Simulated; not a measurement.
## Field-gradient calculation of Ca3C3Cl2 (charge −1)

System: Ca3C3Cl2 (16 atoms in the cell, total charge −1).
Method: DFT, PBE, plane waves, PAW, no spin polarisation.

The structure derives from a Materials Project entry. Figures and captions count atoms from 1; the log counts them from 0 in places.

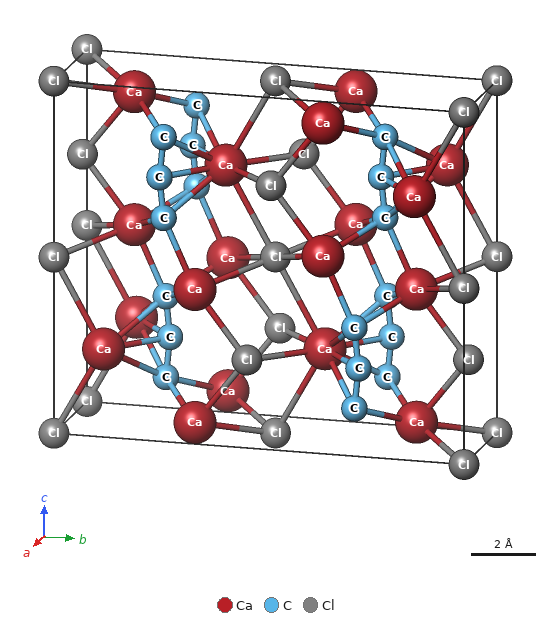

Fig. 1: The structure as given in the input (ball-and-stick view of the cell 2 times as large as that of the calculation, set on its symmetry axes, seen slightly off an axis).

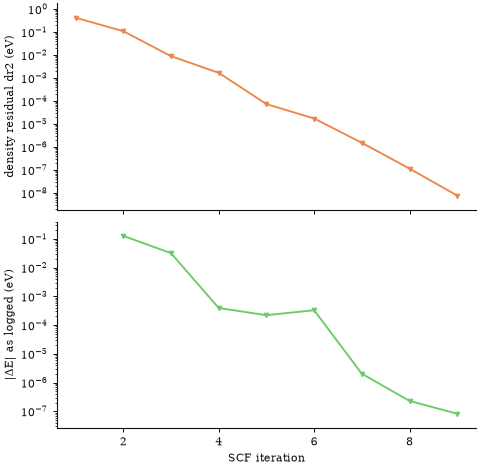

Fig. 2: Convergence of the self-consistent field: density residual dr2 and size of the energy change against the SCF iteration. The residual falls at every step.

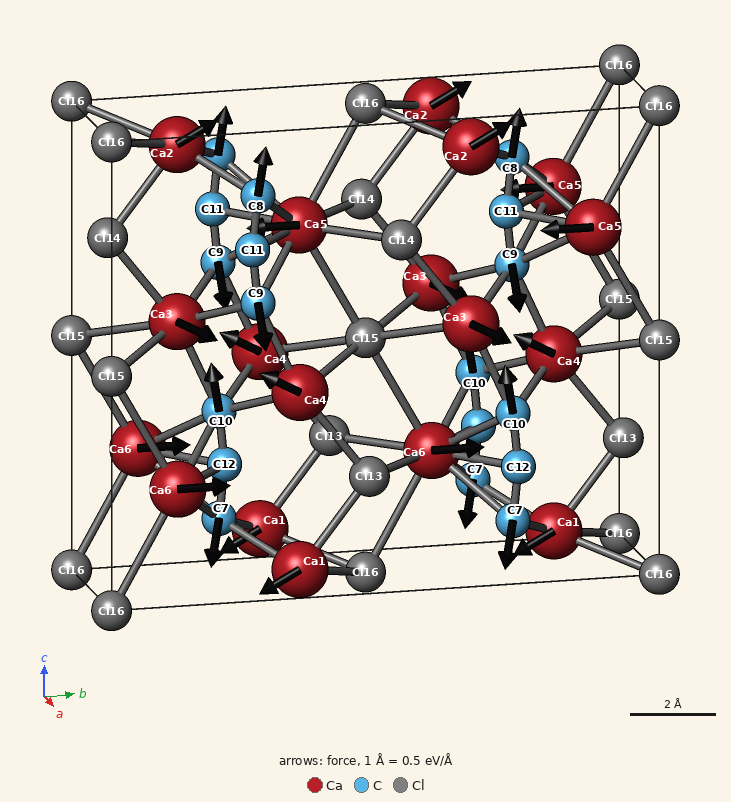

Fig. 3: Forces on the atoms as black arrows (ball-and-stick view of the cell 2 times as large as that of the calculation, set on its symmetry axes, seen slightly off an axis; atoms are numbered from 1 in the order of the input); the smallest are left out. The largest act on Ca5, Ca6 (0.65 eV/Å); C7, C8, C9, C10 (0.61 eV/Å); Ca1, Ca2, Ca3, Ca4 (0.57 eV/Å). The geometry is not a stationary point of this energy.

The input that produced these results follows, with the program's output.

Input
```yaml
crystal:
  lattice:
    - [1.92026322, -6.71000776, 0.0]
    - [1.92026322, 6.71000776, 0.0]
    - [0.0, 0.0, 11.52304964]
  atoms:
    - { symbol: Ca, position: [0.65602263, 0.34397737, 0.06113867] }
    - { symbol: Ca, position: [0.34397737, 0.65602263, 0.93886133] }
    - { symbol: Ca, position: [0.34397737, 0.65602263, 0.56113867] }
    - { symbol: Ca, position: [0.65602263, 0.34397737, 0.43886133] }
    - { symbol: Ca, position: [0.12100804, 0.87899196, 0.75] }
    - { symbol: Ca, position: [0.87899196, 0.12100804, 0.25] }
    - { symbol: C, position: [0.2672724, 0.7327276, 0.13535609] }
    - { symbol: C, position: [0.7327276, 0.2672724, 0.86464391] }
    - { symbol: C, position: [0.7327276, 0.2672724, 0.63535609] }
    - { symbol: C, position: [0.2672724, 0.7327276, 0.36464391] }
    - { symbol: C, position: [0.74267861, 0.25732139, 0.75] }
    - { symbol: C, position: [0.25732139, 0.74267861, 0.25] }
    - { symbol: Cl, position: [0.52930642, 0.47069358, 0.25] }
    - { symbol: Cl, position: [0.47069358, 0.52930642, 0.75] }
    - { symbol: Cl, position: [0.0, 0.0, 0.5] }
    - { symbol: Cl, position: [0.0, 0.0, 0.0] }
kpoints:
  mp_grid: { grid: [9, 9, 3] }
scf:
  occupations: { method: methfessel_paxton, width: 0.025 }
hamiltonian:
  xc: pbe
  pseudopotentials: { kind: paw }
output:
  forces: true
  stress: true
  populations: true
  efg:
    quadrupole_moments_barn: { Ca: -0.0408, Cl: -0.08112 }
    contact_densities: true
total_charge: -1
basis:
  xc_grid: 4
```

Launch command:
```bash
dft run input.yaml --threads 1 --pin off --max-ram 2560MiB --backend cpu --events-out ev --progress --plain --runs-dir out
```

The program's output
```
Engine: dft, x86_64-unknown-linux-gnu
Pseudopotentials: kind: paw
Pseudopotential: Ca, paw, valence charge 10, recommended cutoff 420 eV (normal), Ca.paw
Pseudopotential: C, paw, valence charge 4, recommended cutoff 420 eV (normal), C.paw
Pseudopotential: Cl, paw, valence charge 7, recommended cutoff 420 eV (normal), Cl.paw
Functional definition: PBE
  parameter kappa = 0.804
  parameter beta = 0.06672455060314922
  exchange = pbe_x(kappa = kappa, mu = beta*pi^2/3)
  correlation = pbe_c(beta = beta)
Crystal: 16 atoms, lattice volume = 296.949 Å³
Basis set: ecut = 420 eV, 5831 PW (Γ), exchange–correlation on 192×192×320 points (64 copies of the dense FFT grid, shifted against one another)
Bands: 73, of which v1, the nominal top of the filled ones, is band 57 counted from 1 (56 counted from 0)
Symmetry: 8 space group operations
Space group: Cmcm (ITA 63), of the structure as read, at distance tolerance 6.7e-5 Å
k-points: 50 of 243
Non-local potential: Ca, projectors of the file, l = 0: 3, l = 1: 2, l = 2: 2
Non-local potential: C, projectors of the file, l = 0: 2, l = 1: 2, l = 2: 1
Non-local potential: Cl, projectors of the file, l = 0: 2, l = 1: 2, l = 2: 2
PAW form: soft (Blöchl's): semilocal exchange-correlation on the pseudo side does not see the compensation charge
PAW one-centre angular grid: Ca, 110 points (default); XC on 64 Gauss nodes
PAW one-centre angular grid: C, 110 points (default); XC on 64 Gauss nodes
PAW one-centre angular grid: Cl, 110 points (default); XC on 64 Gauss nodes
Initial density: superposition of atomic densities (neutral atoms scaled as one to the charged cell's electrons: chi_scale 0, normalization atom), corrected by the library's trained network
Initial wavefunctions: pseudopotential atomic-orbital guess
Functional: x = pbe(κ = 0.804, μ = 0.2195149727645171), c = pbe(β = 0.06672455060314922)
SCF iter   1: F=—  HF=-16732.739576 eV  |F-HF|=—  |Δ(HF+E_count)|=         —  Δρ=1.06e-2  dr2=4.21e-1  ethr=1.77e-3  ⟨swp⟩=9.5  Hψ=17653  notcnv=0  defer=146
preconditioner: auto → Resta (q_TF=auto, 2.323 Å⁻¹)  ε∞=4.8  [insulator: Δε(μ)=0.026 eV  Ē_g=8.090 eV  σ=0.025 eV  W_gap=0.64  n_scr=64 (ndim 8)  ℏωp=15.7 eV  f_vac=0.001  D(μ)=3.26/eV (n_scr^D=10)  ε∞_Penn≈4.8]
SCF iter   2: F=—  HF=-16732.611975 eV  |F-HF|=—  |Δ(HF+E_count)|=   1.28e-1  S|Δr|=    0.00e0  Δρ=4.66e-3  dr2=1.09e-1  ethr=3.73e-4  ⟨swp⟩=3.6  Hψ=7429  notcnv=0  defer=484
SCF iter   3: F=—  HF=-16732.579902 eV  |F-HF|=—  |Δ(HF+E_count)|=   3.21e-2  S|Δr|=    0.00e0  Δρ=1.16e-3  dr2=8.97e-3  ethr=9.65e-5  ⟨swp⟩=2.6  Hψ=6387  notcnv=0  defer=484
SCF iter   4: F=—  HF=-16732.579507 eV  |F-HF|=—  |Δ(HF+E_count)|=   3.95e-4  S|Δr|=    0.00e0  Δρ=5.72e-4  dr2=1.69e-3  ethr=7.93e-6  ⟨swp⟩=2.9  Hψ=6215  notcnv=0  defer=484
SCF iter   5: F=—  HF=-16732.579284 eV  |F-HF|=—  |Δ(HF+E_count)|=   2.22e-4  S|Δr|=    0.00e0  Δρ=1.37e-4  dr2=7.39e-5  ethr=1.49e-6  ⟨swp⟩=2.0  Hψ=4594  notcnv=0  defer=484
SCF iter   6: F=—  HF=-16732.578954 eV  |F-HF|=—  |Δ(HF+E_count)|=   3.31e-4  S|Δr|=    0.00e0  Δρ=6.75e-5  dr2=1.74e-5  ethr=6.54e-8  ⟨swp⟩=2.0  Hψ=6478  notcnv=0  defer=484
SCF iter   7: F=—  HF=-16732.578952 eV  |F-HF|=—  |Δ(HF+E_count)|=   2.03e-6  S|Δr|=    0.00e0  Δρ=2.08e-5  dr2=1.53e-6  ethr=1.54e-8  ⟨swp⟩=2.0  Hψ=4594  notcnv=0  defer=484
SCF iter   8: F=—  HF=-16732.578952 eV  |F-HF|=—  |Δ(HF+E_count)|=   2.30e-7  S|Δr|=    0.00e0  Δρ=4.92e-6  dr2=1.15e-7  ethr=1.35e-9  ⟨swp⟩=2.0  Hψ=4597  notcnv=0  defer=484
SCF iter   9: F=-16732.578952 eV  HF=-16732.578952 eV  |F-HF|=3.73e-9  |Δ(HF+E_count)|=   8.20e-8  S|Δr|=    0.00e0  Δρ=1.41e-6  dr2=7.75e-9  ethr=8.85e-11  ⟨swp⟩=16.2  Hψ=19458  notcnv=0
SCF 1 converged in 9 iterations: F = -16732.578952 eV  dr2 = 7.75e-9
  greatest PAW one-centre occupation: 0.995 electrons in one spin orbital (limit 2), on the Ca atom at site 3 (counted from 0), in its partial waves of l = 0
SCF converged after 9 iterations
Stability not checked: this state was not tested for a lower state beside it, because cold or Methfessel-Paxton smearing, or corrected tetrahedra, fill the levels in a way that the test cannot read (fill_not_monotonic; see scf.lower_state_search)
Free energy (F): -16732.578952 eV
Harris-Foulkes:  -16732.578952 eV  (|F-HF|=3.73e-9)
Internal energy: -16732.579138 eV  (E = F + TS)
E sigma→0 (E₀):  -16732.578998 eV
Entropy (-TS):   0.000186 eV (0.012 meV/atom)
Fermi energy:    8.860547 eV
--- Per-component energies (eV) ---
  E_band       = -862.791783
  E_kinetic    = 2868.455493
  E_local      = -5936.856122  (includes V_loc(G=0)·N_el)
  E_nonlocal   = 661.540231
  E_hartree    = 1924.534540
  E_xc         = -1554.614525
  E_vxc        = -1891.108453  (∫ρ·V_xc dr)
  E_paw        = -8382.413784  (= ΣΔE_a)
  E_vpaw       = -413.889431  (= ΣTr[D̂ρ^β])
  E_aug_tail   = 0.000367  (compensation charges beyond the density's cutoff)
  E_ewald      = -6313.225338
  E_smearing   = 0.000186  (= −TS)
  E_closure    = -0.000000  (closes the sum)
  E_deformation_potential = -14.191233  (in the stress; not in F)
  Σ components = -16732.578952   (vs F -16732.578952, Δ=0.00e0)
--- Forces (eV/Å), atoms counted from 1 ---
  atom   1  Ca    -0.00000000    -0.50223618    -0.27171802
  atom   2  Ca     0.00000000     0.50223618     0.27171802
  atom   3  Ca     0.00000000     0.50223618    -0.27171802
  atom   4  Ca    -0.00000000    -0.50223618     0.27171802
  atom   5  Ca     0.00000000    -0.65087390     0.00000000
  atom   6  Ca     0.00000000     0.65087390     0.00000000
  atom   7  C      0.00000000    -0.09810383    -0.60436023
  atom   8  C      0.00000000     0.09810383     0.60436023
  atom   9  C      0.00000000     0.09810383    -0.60436023
  atom  10  C      0.00000000    -0.09810383     0.60436023
  atom  11  C      0.00000000    -0.02168928     0.00000000
  atom  12  C      0.00000000     0.02168928     0.00000000
  atom  13  Cl     0.00000000     0.04217664     0.00000000
  atom  14  Cl     0.00000000    -0.04217664     0.00000000
  atom  15  Cl     0.00000000     0.00000000     0.00000000
  atom  16  Cl     0.00000000     0.00000000    -0.00000000
  max |Σ_I F_I| component: 1.18e-16 eV/Å
--- Stress (GPa, compression-positive) ---
       -2.314329       0.000000       0.000000
        0.000000      -1.756560       0.000000
        0.000000       0.000000      -0.143600
  P = ⅓ Tr σ = -1.4048 GPa (-14.048 kbar)
--- PAW observables at the nuclei: V_zz in 10²¹ V/m², potentials from the cell's mean, atoms counted from 1 ---
  atom   1  Ca V_zz =    +1.521732   η = 0.7534   by run symmetry: allowed   C_q = -1.5012 MHz
            electrostatic potential = -2213.806577 V   contact ρ = 41253.921134 e/Å³
  atom   2  Ca V_zz =    +1.521732   η = 0.7534   by run symmetry: allowed   C_q = -1.5012 MHz
            electrostatic potential = -2213.806577 V   contact ρ = 41253.921134 e/Å³
  atom   3  Ca V_zz =    +1.521732   η = 0.7534   by run symmetry: allowed   C_q = -1.5012 MHz
            electrostatic potential = -2213.806577 V   contact ρ = 41253.921134 e/Å³
  atom   4  Ca V_zz =    +1.521732   η = 0.7534   by run symmetry: allowed   C_q = -1.5012 MHz
            electrostatic potential = -2213.806577 V   contact ρ = 41253.921134 e/Å³
  atom   5  Ca V_zz =    -1.434359   η = 0.1851   by run symmetry: allowed   C_q = +1.4151 MHz
            electrostatic potential = -2213.323052 V   contact ρ = 41251.931922 e/Å³
  atom   6  Ca V_zz =    -1.434359   η = 0.1851   by run symmetry: allowed   C_q = +1.4151 MHz
            electrostatic potential = -2213.323052 V   contact ρ = 41251.931922 e/Å³
  atom   7  C  V_zz =    -1.721972   η = 0.1246   by run symmetry: allowed
            electrostatic potential = -415.254731 V   contact ρ = 868.518561 e/Å³
  atom   8  C  V_zz =    -1.721972   η = 0.1246   by run symmetry: allowed
            electrostatic potential = -415.254731 V   contact ρ = 868.518561 e/Å³
  atom   9  C  V_zz =    -1.721972   η = 0.1246   by run symmetry: allowed
            electrostatic potential = -415.254731 V   contact ρ = 868.518561 e/Å³
  atom  10  C  V_zz =    -1.721972   η = 0.1246   by run symmetry: allowed
            electrostatic potential = -415.254731 V   contact ρ = 868.518561 e/Å³
  atom  11  C  V_zz =    -3.932666   η = 0.0689   by run symmetry: allowed
            electrostatic potential = -414.325801 V   contact ρ = 869.357386 e/Å³
  atom  12  C  V_zz =    -3.932666   η = 0.0689   by run symmetry: allowed
            electrostatic potential = -414.325801 V   contact ρ = 869.357386 e/Å³
  atom  13  Cl V_zz =    +2.124969   η = 0.2963   by run symmetry: allowed   C_q = -4.1681 MHz
            electrostatic potential = -1775.117968 V   contact ρ = 24092.977667 e/Å³
  atom  14  Cl V_zz =    +2.124969   η = 0.2963   by run symmetry: allowed   C_q = -4.1681 MHz
            electrostatic potential = -1775.117968 V   contact ρ = 24092.977667 e/Å³
  atom  15  Cl V_zz =    -2.626234   η = 0.8957   by run symmetry: allowed   C_q = +5.1513 MHz
            electrostatic potential = -1775.006492 V   contact ρ = 24094.194059 e/Å³
  atom  16  Cl V_zz =    -2.626234   η = 0.8957   by run symmetry: allowed   C_q = +5.1513 MHz
            electrostatic potential = -1775.006492 V   contact ρ = 24094.194059 e/Å³
--- Band table (eV; the first three rows and the last of 50) ---
  k-point 0: bands = ["-33.4042", "-33.4041", "-33.0479", "-33.0472", "-33.0251", "-33.0243", "-14.6009", "-14.5943", "-14.4104", "-14.4026", "-14.4014", "-14.4009", "-14.2360", "-14.2268", "-14.1521", "-14.1237", "-14.1214", "-14.0968", "-14.0473", "-14.0415", "-14.0404", "-14.0194", "-13.9874", "-13.9859", "-9.5797", "-9.3579", "-9.2907", "-9.0664", "-7.4655", "-7.4463", "-4.1630", "-4.0941", "1.1517", "1.1829", "1.4942", "1.9781", "2.0705", "2.0767", "2.4002", "2.4068", "2.4553", "2.7039", "2.7635", "2.9934", "3.3661", "3.4660", "3.5345", "3.5532", "3.6141", "3.6142", "3.6224", "4.5065", "6.6475", "6.6889", "7.0708", "7.2364", "8.9899", "9.1944", "10.0954", "10.3016", "10.3196", "10.4401", "10.4613", "10.5043", "10.5924", "10.5931", "10.7836", "11.0346", "11.1730", "11.2967", "11.3411", "11.5098", "11.5263"]
  k-point 1: bands = ["-33.4042", "-33.4041", "-33.0477", "-33.0473", "-33.0249", "-33.0245", "-14.5992", "-14.5959", "-14.4089", "-14.4050", "-14.4013", "-14.4011", "-14.2336", "-14.2291", "-14.1449", "-14.1317", "-14.1150", "-14.1040", "-14.0412", "-14.0407", "-14.0391", "-14.0255", "-13.9870", "-13.9863", "-9.5459", "-9.4549", "-9.1930", "-9.1008", "-7.4608", "-7.4512", "-4.1458", "-4.1114", "1.2455", "1.2703", "1.4086", "1.6361", "2.0629", "2.1641", "2.4498", "2.5134", "2.5681", "2.5897", "2.8853", "2.9695", "3.2133", "3.4118", "3.4993", "3.5734", "3.5739", "3.5977", "3.9706", "4.3465", "6.6490", "6.6696", "7.1122", "7.1949", "9.0466", "9.1520", "10.1144", "10.1976", "10.3217", "10.4005", "10.5465", "10.5718", "10.5948", "10.7965", "10.9232", "10.9621", "11.1193", "11.2784", "11.4140", "11.4367", "11.4473"]
  k-point 2: bands = ["-33.4033", "-33.4032", "-33.0464", "-33.0457", "-33.0250", "-33.0242", "-14.5928", "-14.5870", "-14.4250", "-14.4233", "-14.4078", "-14.4010", "-14.2302", "-14.2187", "-14.1478", "-14.1211", "-14.1196", "-14.0960", "-14.0756", "-14.0664", "-14.0292", "-14.0098", "-14.0039", "-14.0010", "-9.5481", "-9.3409", "-9.2764", "-9.0678", "-7.4566", "-7.4374", "-4.1550", "-4.0893", "1.2150", "1.2637", "1.5605", "1.9234", "2.0045", "2.0053", "2.2157", "2.2855", "2.5737", "2.8027", "2.8033", "2.9010", "3.3108", "3.3789", "3.4005", "3.4695", "3.5329", "3.5922", "3.6700", "4.4881", "6.5918", "6.7057", "6.9448", "7.0562", "9.1781", "9.2320", "10.1436", "10.2309", "10.2671", "10.5259", "10.5942", "10.6610", "10.6696", "10.8466", "10.8974", "11.0300", "11.3305", "11.3758", "11.3977", "11.5626", "11.6642"]
  k-point 49: bands = ["-33.4041", "-33.4041", "-33.0470", "-33.0467", "-33.0256", "-33.0252", "-14.5974", "-14.5950", "-14.4145", "-14.4083", "-14.4015", "-14.4012", "-14.2211", "-14.2049", "-14.1625", "-14.1501", "-14.1003", "-14.0931", "-14.0532", "-14.0436", "-14.0432", "-14.0369", "-13.9844", "-13.9836", "-9.5182", "-9.4368", "-9.1915", "-9.1014", "-7.4955", "-7.4766", "-4.1516", "-4.1122", "1.2332", "1.4818", "1.5916", "1.7227", "2.0481", "2.1347", "2.4538", "2.5870", "2.6792", "2.7796", "2.9847", "3.0261", "3.1218", "3.1413", "3.1711", "3.3637", "3.3664", "3.4678", "4.0423", "4.3258", "6.3929", "6.7021", "7.1093", "7.1382", "8.6884", "9.1608", "9.6638", "9.8266", "10.2531", "10.3200", "10.5219", "10.7739", "10.9650", "11.0683", "11.3526", "11.3956", "11.6952", "11.7385", "11.7936", "11.7938", "11.8310"]
--- Löwdin populations: 16 sites ---
  site symbol       q [e]
     0     Ca      8.3920
     1     Ca      8.3920
     2     Ca      8.3920
     3     Ca      8.3920
     4     Ca      8.3482
     5     Ca      8.3482
     6      C      5.2414
     7      C      5.2414
     8      C      5.2414
     9      C      5.2414
    10      C      4.2901
    11      C      4.2901
    12     Cl      7.7018
    13     Cl      7.7018
    14     Cl      7.6905
    15     Cl      7.6905
  spilling = 0.021287 (of n_electrons = 113.000000)
```

File populations.tsv
```
# site	symbol	l	j	q
# orbitals = lowdin
# n_electrons = 113.000000
# spilling = 0.021287
0	Ca	0_3S	-	1.987746
0	Ca	0_4S	-	0.416128
0	Ca	1_3P	-	5.988089
1	Ca	0_3S	-	1.987746
1	Ca	0_4S	-	0.416128
1	Ca	1_3P	-	5.988089
2	Ca	0_3S	-	1.987746
2	Ca	0_4S	-	0.416128
2	Ca	1_3P	-	5.988089
3	Ca	0_3S	-	1.987746
3	Ca	0_4S	-	0.416128
3	Ca	1_3P	-	5.988089
4	Ca	0_3S	-	1.991760
4	Ca	0_4S	-	0.363289
4	Ca	1_3P	-	5.993127
5	Ca	0_3S	-	1.991760
5	Ca	0_4S	-	0.363289
5	Ca	1_3P	-	5.993127
6	C	0_2S	-	1.363699
6	C	1_2P	-	3.877684
7	C	0_2S	-	1.363699
7	C	1_2P	-	3.877684
8	C	0_2S	-	1.363699
8	C	1_2P	-	3.877684
9	C	0_2S	-	1.363699
9	C	1_2P	-	3.877684
10	C	0_2S	-	0.985236
10	C	1_2P	-	3.304833
11	C	0_2S	-	0.985236
11	C	1_2P	-	3.304833
12	Cl	0_3S	-	1.912354
12	Cl	1_3P	-	5.789471
13	Cl	0_3S	-	1.912354
13	Cl	1_3P	-	5.789471
14	Cl	0_3S	-	1.923533
14	Cl	1_3P	-	5.766969
15	Cl	0_3S	-	1.923533
15	Cl	1_3P	-	5.766969
```

Key numbers

| quantity | value |
| --- | --- |
| outcome | converged |
| space group (tolerance 0.01 Å) | Cmcm (63) |
| electrons treated | 113 |
| free energy | −16732.5790 eV |
| Fermi energy | 8.861 eV |
| pressure | −1.40 GPa |
| field gradient V_zz (10²¹ V/m²) | Ca 1.52, Ca 1.52, Ca 1.52, Ca 1.52, Ca −1.43, Ca −1.43, C −1.72, C −1.72 (the first 8 of 16 sites) |
| largest force (length of the vector) | 0.651 eV/Å |
| hardware | 1 thread of Intel Xeon (Granite Rapids), 192 GiB of memory available, shared host |
| wall time | 51 s |
| peak memory | 1.4 GiB |

Settings chosen away from the usual ones: total_charge = -1, scf.occupations.method = "methfessel_paxton", scf.occupations.width = 0.025, basis.xc_grid = 4. The cell holds an odd number of electrons but the run has no spin polarisation, so it comes out as a metal.
